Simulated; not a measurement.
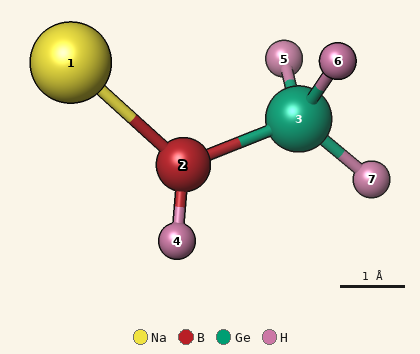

Fig. 1: The structure (ball-and-stick view, seen at a tilt; atoms are numbered from 1 in the order of the input). Sticks mark near contacts. Bond lengths as drawn: B–Ge 2.06 Å, B–H 1.21 Å, B–Na 2.48 Å and Ge–H 1.55 Å.

## Single-point calculation of GeNaBH$_{4}$

GeNaBH$_{4}$, SMILES [Na][BH][GeH3], computed with RHF-CCSD(T), frozen core/def2-TZVPP.

The geometry is a minimum found at another level. The geometry comes from this level: PBE0-D4/def2-TZVP.

Input file
```yaml
crystal:
  periodic: [false, false, false]
  atoms:
    - {symbol: Na, position_ang: [-2.685866, -1.570342, -0.052646]}
    - {symbol: B, position_ang: [-0.243516, -1.175350, 0.158588]}
    - {symbol: Ge, position_ang: [0.489056, 0.740300, -0.065340]}
    - {symbol: H, position_ang: [0.582317, -2.023781, 0.390611]}
    - {symbol: H, position_ang: [0.047873, 1.304600, -1.441806]}
    - {symbol: H, position_ang: [-0.197837, 1.671482, 0.968763]}
    - {symbol: H, position_ang: [2.007963, 1.053092, 0.041830]}
basis:
  gaussian: {orbitals: def2-TZVPP}
correlation: {method: ccsd_t}
```

Launched with:
```bash
dft run in.yaml --threads 2 --pin off --events-out ev --progress --plain --max-ram 4352MiB
```

The program's output
```
Functional definition: HF
  name "HF"
  cite "Fock, Z. Phys. 61, 126 (1930) doi:10.1007/BF01340294"
  parent pbe
  exchange = exact_x
  correlation = 0
1099 factors; integrals over basis functions are off by at most 1.5e-3 eV
mean field evaluation 1: about -61609.5679 eV, gradient 1.5e1 eV
mean field evaluation 2: about -61609.6164 eV, gradient 1.5e1 eV
mean field evaluation 4: about -61610.8205 eV, gradient 2.1e0 eV
mean field evaluation 8: about -61610.8464 eV, gradient 2.2e-1 eV
mean field evaluation 16: about -61610.6208 eV, gradient 5.2e0 eV
mean field -61610.84680421 eV, -2264.1568587227 hartree, gradient 4.7e-6 eV, S^2 0.000000; 0 other end points of the search recorded, 0 dependent functions left out; unrestricted orbitals would lower it
11 core orbitals not correlated: weight in the atoms' cores, before any rotation towards them, 1.000 or more for the frozen orbitals, at most 0.000 for the correlated occupied ones
reference -61610.84680421 eV, -2264.1568587227 hartree; 15, 15 occupied and 141, 141 virtual orbitals, 1099 factors
second order -14.75428243 eV of doubles, -0.00000000 eV of singles
cycle   1  -15.21067221 eV  change   -4.6e-1 eV  update   9.3e-2
cycle   2  -15.68518096 eV  change   -4.7e-1 eV  update   3.1e-2
cycle   3  -15.74152427 eV  change   -5.6e-2 eV  update   1.6e-2
cycle   4  -15.73607108 eV  change    5.5e-3 eV  update   5.6e-3
cycle   5  -15.73587238 eV  change    2.0e-4 eV  update   2.6e-3
cycle   6  -15.73573636 eV  change    1.4e-4 eV  update   9.6e-4
cycle   7  -15.73579310 eV  change   -5.7e-5 eV  update   3.9e-4
cycle   8  -15.73595242 eV  change   -1.6e-4 eV  update   1.5e-4
cycle   9  -15.73598371 eV  change   -3.1e-5 eV  update   6.0e-5
cycle  10  -15.73596816 eV  change    1.6e-5 eV  update   2.4e-5
```

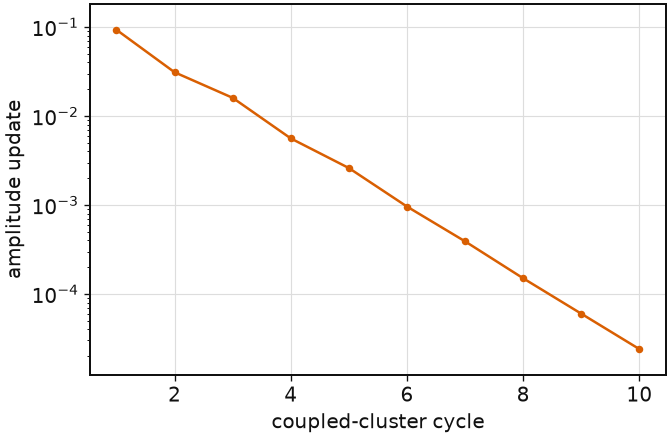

Fig. 2: Convergence of the coupled-cluster equations: amplitude update against the coupled-cluster cycle. The residual falls at every step.

```
perturbative correction -0.47134569 eV, -0.0173216345 hartree
Total energy: -61627.05411805 eV, -2264.7524665209 hartree
```

Results in brief

| quantity | value |
| --- | --- |
| outcome | converged |
| total energy | −61627.0541 eV |
| mean-field energy | −61610.8468 eV |
| CCSD correlation | −15.7360 eV |
| (T) correction | −0.4713 eV |
| T1 diagnostic | 0.012 |
| SCF solution under orbital rotations | stable within restricted orbitals |
| hardware | 2 threads of Arm Neoverse V2, 23 GiB of memory available, shared host |
| wall time | 40 s (CPU time 79 s) |
| peak memory | 1.5 GiB |
